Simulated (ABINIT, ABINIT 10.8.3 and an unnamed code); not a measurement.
# CaHClO (P6_3mc): one GW calculation in two programs

Aim: repeat a many-body step on CaHClO (P6_3mc) in a second program.

Method: LDA and many-body steps on it, plane waves, in ABINIT 10.8.3 and the unnamed code.

### 1. Set-up

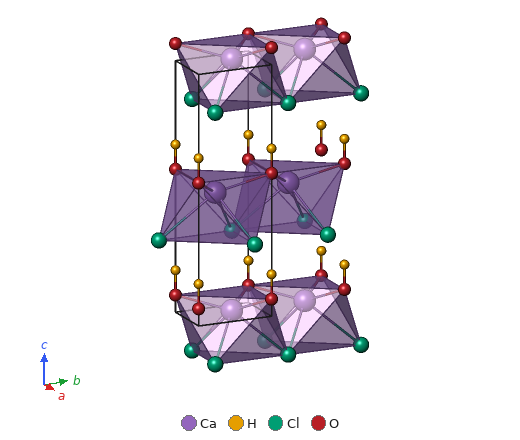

The starting structure, seen slightly off an axis (calcium purple, hydrogen orange, chlorine teal, oxygen red). 1×2×1 cells are drawn. Some periodic images of atoms are drawn too.

The cell and positions are those that the Materials Project relaxed with its own functionals (PBE, PBE+U or r2SCAN), kept fixed.

### 2. Empty states on the mesh, 3×3×2 mesh, 443 bands

This step: ABINIT 10.8.3; DFT, LDA, plane waves, norm-conserving pseudopotentials.

The sums over transitions need many empty states on a uniform mesh; this step solves for them.

File run.abi:

```
acell 3*1.0 Angstrom
rprim 
  3.869837503795 0.000000000001 0.000000000000
  -1.934918751899 3.351377586804 0.000000000000
  0.000000000000 0.000000000000 9.809829070000
ntypat 4
znucl 20 1 17 8
natom 8
typat 1 1 2 2 3 3 4 4
xred 
  0.333333333333 0.666666666667 0.000072350000
  0.666666666667 0.333333333333 0.500072350000
  0.000000000000 0.000000000000 0.166937970000
  0.000000000000 0.000000000000 0.666937970000
  0.333333333333 0.666666666667 0.316666000000
  0.666666666667 0.333333333333 0.816666000000
  0.000000000000 0.000000000000 0.068122680000
  0.000000000000 0.000000000000 0.568122680000
pp_dirpath "pseudos"
pseudos "Ca.upf, H.upf, Cl.upf, O.upf"
ecut 36
ngkpt 3 3 2
nshiftk 1
shiftk 0 0 0
kptopt 1
chksymbreak 0
iscf -2
irdden 1
istwfk *1
nband 443
nbdbuf 40
tolwfr 1e-09
nstep 60
prtvol 0
indata_prefix "in"
outdata_prefix "out"
tmpdata_prefix "tmp"
```

Run with:

```
$ OMP_NUM_THREADS=1 mpirun -n 4 abinit run.abi > log
```

Numbers of over 12 decimals in the logs are rounded to 6 here.

The log of the run:

```text
.Version 10.8.3 of ABINIT. v10.8.2 released Aug 2026.

 Symmetries : space group P6_3 m c (#186); Bravais hP (primitive hexag.)
[... echo of the input left out ...]
== DATASET  1 ==================================================================
-   mpi_nproc: 4, omp_nthreads: 1 (-1 if OMP is not activated)

--- !DatasetInfo
iteration_state: {dtset: 1, }
dimensions: {natom: 8, nkpt: 6, mband: 443, nsppol: 1, nspinor: 1, nspden: 1, mpw: 8886, }
cutoff_energies: {ecut:  36.0, pawecutdg:  -1.0, }
[...]
4.26951    4.28605    4.29043    4.29186    4.30099    4.30099    4.32241    4.32242
   4.32839    4.35203    4.36250    4.36253    4.36933    4.36961    4.38509    4.38614
   4.39328    4.40925    4.43761
 prteigrs : prtvol=0 or 1, do not print more k-points.

== END DATASET(S) ==============================================================
================================================================================

 -outvars: echo values of variables after computation  --------
            nband         443
             nkpt           6
          spgroup         186
 [... the other variables as echoed above ...]

 Calculation completed.
```

Wall time 11 min (4 MPI ranks of Arm Neoverse V1, shared host); peak memory 0.79 GiB.

Numbers from this step:

| Item | Value |
| --- | --- |
| gap | 5.066 eV |
| k of the valence top | 0, 0, 0 |
| k of the conduction bottom | 0, 0, 0 |
| least direct gap | 5.066 eV |
| k points computed | 6 |
| lowest point of the top converged band, above the valence top | 112.2755 eV |

On this mesh the gap is 5.066 eV.

The density comes from a self-consistent run that is not shown.

### 3. Screening, 3×3×2 mesh, 178 bands, screening to 141.5 eV

The RPA dielectric matrix is built and inverted for each q.

This step: RPA screening on LDA, plane waves, norm-conserving pseudopotentials.

run.abi, as its differences from that of step 2:

```diff
@@ -26,10 +26,11 @@
 chksymbreak 0
-iscf -2
-irdden 1
 istwfk *1
-nband 443
-nbdbuf 40
-tolwfr 1e-09
-nstep 60
-prtvol 0
+occopt 1
+irdwfk 1
+optdriver 3
+nband 178
+ecuteps 5.2
+inclvkb 2
+awtr 1
+symchi 1
 indata_prefix "in"
```

The log of the run:

```text
.Version 10.8.3 of ABINIT. v10.8.2 released Aug 2026.

 Symmetries : space group P6_3 m c (#186); Bravais hP (primitive hexag.)
[... echo of the input left out ...]
== DATASET  1 ==================================================================
-   mpi_nproc: 4, omp_nthreads: 1 (-1 if OMP is not activated)

--- !DatasetInfo
iteration_state: {dtset: 1, }
dimensions: {natom: 8, nkpt: 6, mband: 178, nsppol: 1, nspinor: 1, nspden: 1, mpw: 8886, }
cutoff_energies: {ecut:  36.0, pawecutdg:  -1.0, }
electrons: {nelect:   4.80000000E+01, charge:   0.00000000E+00, occopt:   1.00000000E+00, tsmear:   1.00000000E-02, }

 SCREENING: Calculation of the susceptibility and dielectric matrices

 Based on a program developped by R.W. Godby, V. Olevano, G. Onida, and L. Reining.
 Incorporated in ABINIT by V. Olevano, G.-M. Rignanese, and M. Torrent.
.Using double precision arithmetic ; gwpc =  8

[... cell and pseudopotentials left out ...]
--------------------------------------------------------------------------------

 ==== K-mesh for the wavefunctions ====
 Number of points in the irreducible wedge :     6
[... list of points left out ...]
 Together with 12 symmetry operations and time-reversal symmetry
 yields    18 points in the full Brillouin Zone.

 ==== Q-mesh for the screening function ====
 Number of points in the irreducible wedge :     6
[... list of points left out ...]
 Together with 12 symmetry operations and time-reversal symmetry
 yields    18 points in the full Brillouin Zone.

 setmesh: FFT mesh size selected  =    24x   24x   72
          total number of points  =        41472

 vcoul_init : cutoff-mode = AUXILIARY_FUNCTION
 q-points for optical limit:   1
     1)      0.000010    0.000020    0.000030

- screening: taking advantage of time-reversal symmetry
- Maximum band index for partially occupied states nbvw = 24
- Remaining bands to be divided among processors   nbcw = 154
- Number of bands treated by each node ~38

 Number of electrons calculated from density =   48.0000; Expected =   48.0000
 average of density, n =  0.055907
 r_s =    1.6224
 omega_plasma =   22.8081 [eV]

 calculating chi0 at frequencies [eV] :
  1    0.000000E+00    0.000000E+00
  2    0.000000E+00    2.280810E+01

--------------------------------------------------------------------------------
  q-point number  1        q = ( 0.000000, 0.000000, 0.000000) [r.l.u.]
--------------------------------------------------------------------------------
[... chi0 elements left out ...]
 For q-point:  0.000010 0.000020 0.000030
  dielectric constant =   2.9534
  dielectric constant without local fields =   3.3699

  Average fulfillment of the sum rule on Im[epsilon] for q-point    1 :     67.14  [%]
[... wings left out ...]
  q-point number  2        q = ( 0.333333, 0.000000, 0.000000) [r.l.u.]
--------------------------------------------------------------------------------
[... chi0 elements left out ...]
  Average fulfillment of the sum rule on Im[epsilon] for q-point    2 :     67.25  [%]

 [... 4 further q-points ...]
```

Elapsed: 2 min, on 4 MPI ranks; peak memory 1.8 GiB.

Numbers from this step:

```
ε∞ with local fields, on this mesh, along the program's q direction : 2.953
the same without local fields                                       : 3.370
plasma frequency                                                    : 22.81 eV
plane waves in the screening matrix                                 : 499
```

Local fields lower ε∞ by 12 %. On a Γ-centred mesh this coarse the value itself is usually too large, while a short band sum pulls it down.

### 4. ABINIT, norm-conserving, Godby-Needs plasmon pole

The self-energy is evaluated for the states that the input lists, and the levels follow from it, in one-shot runs by the linearised quasiparticle equation.

This step: G0W0 on LDA, plane waves, norm-conserving pseudopotentials.

run.abi, as its differences from that of step 3:

```diff
@@ -29,8 +29,15 @@
 irdwfk 1
-optdriver 3
+optdriver 4
 nband 178
+gwcalctyp 0
+ecutsigx 36
+symsigma 1
+nkptgw 1
+kptgw 
+  0.0000000000 0.0000000000 0.0000000000
+bdgw 
+  23 26
 ecuteps 5.2
-inclvkb 2
-awtr 1
-symchi 1
+irdscr 1
+ppmodel 1
 indata_prefix "in"
```

The log of the run:

```text
.Version 10.8.3 of ABINIT. v10.8.2 released Aug 2026.

 Symmetries : space group P6_3 m c (#186); Bravais hP (primitive hexag.)
[... echo of the input left out ...]
== DATASET  1 ==================================================================
-   mpi_nproc: 4, omp_nthreads: 1 (-1 if OMP is not activated)

--- !DatasetInfo
iteration_state: {dtset: 1, }
dimensions: {natom: 8, nkpt: 6, mband: 178, nsppol: 1, nspinor: 1, nspden: 1, mpw: 8886, }
cutoff_energies: {ecut:  36.0, pawecutdg:  -1.0, }
electrons: {nelect:   4.80000000E+01, charge:   0.00000000E+00, occopt:   1.00000000E+00, tsmear:   1.00000000E-02, }

 SIGMA: Calculation of the GW corrections

 Based on a program developped by R.W. Godby, V. Olevano, G. Onida, and L. Reining.
 Incorporated in ABINIT by V. Olevano, G.-M. Rignanese, and M. Torrent.
.Using double precision arithmetic ; gwpc =  8

[... cell and pseudopotentials left out ...]
--------------------------------------------------------------------------------

 ==== K-mesh for the wavefunctions ====
 Number of points in the irreducible wedge :     6
[... list of points left out ...]
 Together with 12 symmetry operations and time-reversal symmetry
 yields    18 points in the full Brillouin Zone.

 ==== Q-mesh for screening function ====
 Number of points in the irreducible wedge :     6
[... list of points left out ...]
 Together with 12 symmetry operations and time-reversal symmetry
 yields    18 points in the full Brillouin Zone.

 vcoul_init : cutoff-mode = AUXILIARY_FUNCTION
 q-points for optical limit:   1
     1)      0.000010    0.000020    0.000030
 setmesh: FFT mesh size selected  =    36x   36x  108
          total number of points  =       139968

 Number of electrons calculated from density =   48.0000; Expected =   48.0000
 average of density, n =  0.055907
 r_s =    1.6224
 omega_plasma =   22.8081 [eV]

 === KS Band Gaps ===
  >>>> For spin  1
   Minimum direct gap =   5.0657 [eV], located at k-point      :   0.0000  0.0000  0.0000
   Fundamental gap    =   5.0657 [eV], Top of valence bands at :   0.0000  0.0000  0.0000
                                       Bottom of conduction at :   0.0000  0.0000  0.0000
 SIGMA fundamental parameters:
 PLASMON POLE MODEL  1
 number of plane-waves for SigmaX                 8847
 number of plane-waves for SigmaC and W            499
 number of plane-waves for wavefunctions          8847
 number of bands                                   178
 number of independent spin polarizations            1
 number of spinorial components                      1
 number of k-points in IBZ                           6
 number of q-points in IBZ                           6
 number of symmetry operations                      12
 number of k-points in BZ                           18
 number of q-points in BZ                           18
 number of frequencies for dSigma/dE                 9
 frequency step for dSigma/dE [eV]                0.25
 number of omega for Sigma on real axis              0
 max omega for Sigma on real axis  [eV]           0.00
 zcut for avoiding poles [eV]                     0.10

 EPSILON^-1 parameters (SCR file):
 dimension of the eps^-1 matrix on file            499
 dimension of the eps^-1 matrix used               499
 number of plane-waves for wavefunctions          8847
 number of bands                                   178
 number of q-points in IBZ                           6
 number of frequencies                               2
 number of real frequencies                          1
 number of imag frequencies                          1

 matrix elements of self-energy operator (all in [eV])

 Perturbative Calculation

--- !SelfEnergy_ee
iteration_state: {dtset: 1, }
kpoint     : [   0.000,    0.000,    0.000, ]
spin       : 1
KS_gap     :    5.066
QP_gap     :    7.658
Delta_QP_KS:    2.592
data: !SigmaeeData |
     Band     E0 <VxcDFT>   SigX SigC(E0)      Z dSigC/dE  Sig(E)    E-E0       E
       23   0.926 -15.754 -20.089   2.807   0.809  -0.237 -16.990  -1.236  -0.310
       24   0.926 -15.754 -20.089   2.807   0.809  -0.237 -16.990  -1.236  -0.310
       25   5.992  -9.638  -4.893  -3.168   0.859  -0.164  -8.282   1.356   7.348
       26   6.916 -10.917  -5.289  -3.319   0.854  -0.172  -8.946   1.971   8.888

== END DATASET(S) ==============================================================
================================================================================

 -outvars: echo values of variables after computation  --------
           etotal      0.0000000000E+00
            nband         178
             nkpt           6
          spgroup         186
 [... the other variables as echoed above ...]

 Calculation completed.
```

Wall time 18 s (4 MPI ranks); peak memory 1.4 GiB.

This step gave:

```yaml
g0w0_gap_on_the_points_computed: 7.658 eV
starting_gap_on_the_mesh: 5.066 eV
k_of_the_valence_top: 0, 0, 0
k_of_the_conduction_bottom: 0, 0, 0
z_at_the_valence_top: 0.809
z_at_the_conduction_bottom: 0.859
least_direct_g0w0_gap_on_the_computed_points: 7.658 eV
```

The gap on the mesh goes from 5.07 eV to 7.66 eV, a correction of +2.59 eV.

### 5. Screening, 3×3×2 mesh, 178 bands, screening to 141.5 eV

This step: RPA screening on LDA, plane waves, norm-conserving pseudopotentials.

run.abi, as its differences from that of step 4:

```diff
@@ -29,15 +29,14 @@
 irdwfk 1
-optdriver 4
+optdriver 3
 nband 178
-gwcalctyp 0
-ecutsigx 36
-symsigma 1
-nkptgw 1
-kptgw 
-  0.0000000000 0.0000000000 0.0000000000
-bdgw 
-  23 26
 ecuteps 5.2
-irdscr 1
-ppmodel 1
+inclvkb 2
+awtr 1
+symchi 1
+gwcalctyp 2
+nfreqre 16
+freqremax 40 eV
+nfreqim 8
+spmeth 1
+nomegasf 120
 indata_prefix "in"
```

The log of the run:

```text
.Version 10.8.3 of ABINIT. v10.8.2 released Aug 2026.

 Symmetries : space group P6_3 m c (#186); Bravais hP (primitive hexag.)
[... echo of the input left out ...]
== DATASET  1 ==================================================================
-   mpi_nproc: 4, omp_nthreads: 1 (-1 if OMP is not activated)

--- !DatasetInfo
iteration_state: {dtset: 1, }
dimensions: {natom: 8, nkpt: 6, mband: 178, nsppol: 1, nspinor: 1, nspden: 1, mpw: 8886, }
cutoff_energies: {ecut:  36.0, pawecutdg:  -1.0, }
electrons: {nelect:   4.80000000E+01, charge:   0.00000000E+00, occopt:   1.00000000E+00, tsmear:   1.00000000E-02, }

 SCREENING: Calculation of the susceptibility and dielectric matrices

 Based on a program developped by R.W. Godby, V. Olevano, G. Onida, and L. Reining.
 Incorporated in ABINIT by V. Olevano, G.-M. Rignanese, and M. Torrent.
.Using double precision arithmetic ; gwpc =  8

[... cell and pseudopotentials left out ...]
--------------------------------------------------------------------------------

 ==== K-mesh for the wavefunctions ====
 Number of points in the irreducible wedge :     6
[... list of points left out ...]
 Together with 12 symmetry operations and time-reversal symmetry
 yields    18 points in the full Brillouin Zone.

 ==== Q-mesh for the screening function ====
 Number of points in the irreducible wedge :     6
[... list of points left out ...]
 Together with 12 symmetry operations and time-reversal symmetry
 yields    18 points in the full Brillouin Zone.

 setmesh: FFT mesh size selected  =    24x   24x   72
          total number of points  =        41472

 vcoul_init : cutoff-mode = AUXILIARY_FUNCTION
 q-points for optical limit:   1
     1)      0.000010    0.000020    0.000030

- screening: taking advantage of time-reversal symmetry
- Maximum band index for partially occupied states nbvw = 24
- Remaining bands to be divided among processors   nbcw = 154
- Number of bands treated by each node ~38

 Number of electrons calculated from density =   48.0000; Expected =   48.0000
 average of density, n =  0.055907
 r_s =    1.6224
 omega_plasma =   22.8081 [eV]

 calculating chi0 at frequencies [eV] :
  1    0.000000E+00    0.000000E+00
  2    2.666667E+00    0.000000E+00
  3    5.333333E+00    0.000000E+00
[...]
23    0.000000E+00    5.808827E+01
 24    0.000000E+00    8.178891E+01

--------------------------------------------------------------------------------
  q-point number  1        q = ( 0.000000, 0.000000, 0.000000) [r.l.u.]
--------------------------------------------------------------------------------
[... chi0 elements left out ...]
  [... further frequencies ...]

 No. of calculated frequencies >  15, stop printing
 For q-point:  0.000010 0.000020 0.000030
  dielectric constant =   2.9653
  dielectric constant without local fields =   3.3831

  Average fulfillment of the sum rule on Im[epsilon] for q-point    1 :     67.14  [%]
[... wings left out ...]
  q-point number  2        q = ( 0.333333, 0.000000, 0.000000) [r.l.u.]
--------------------------------------------------------------------------------
[... chi0 elements left out ...]
  [... further frequencies ...]

 No. of calculated frequencies >  15, stop printing
  Average fulfillment of the sum rule on Im[epsilon] for q-point    2 :     67.25  [%]

 [... 4 further q-points ...]
```

The job ended after 3.2 min (4 MPI ranks; peak memory 3.1 GiB).

This step gave:

```yaml
eps_infinity_with_local_fields_on_this_mesh_along_the_program_s_q_direction: 2.965
the_same_without_local_fields: 3.383
plasma_frequency: 22.81 eV
plane_waves_in_the_screening_matrix: 499
```

(Part 1 of 2 ends here.)

[Paths, hosts, dates, memory and timing lines, banners, echoed tables and standing remarks are left out of the program output.]

[Logs are printed without paths, hosts, clocks, repeated set-up lines and the standing remarks that a program may print on its own settings, such as how far it seeks lower states.]

[Runs of the session that timed out or met a known fault of the program may be left out.]

[Hosts, paths, dates, database ids (printed as entryN), source tags and the programs' standing remarks are cut or masked in the printed files.]

[G0W0 gaps are taken among the corrected bands and points alone; a level outside them can change the order at an edge.]

[Where the unnamed code stands beside ABINIT at settings called matched, ABINIT's density can come from a denser mesh and the files from another edition; pairs whose starting gaps differed by over 0.03 eV were left out, so agreement reads better than it is.]
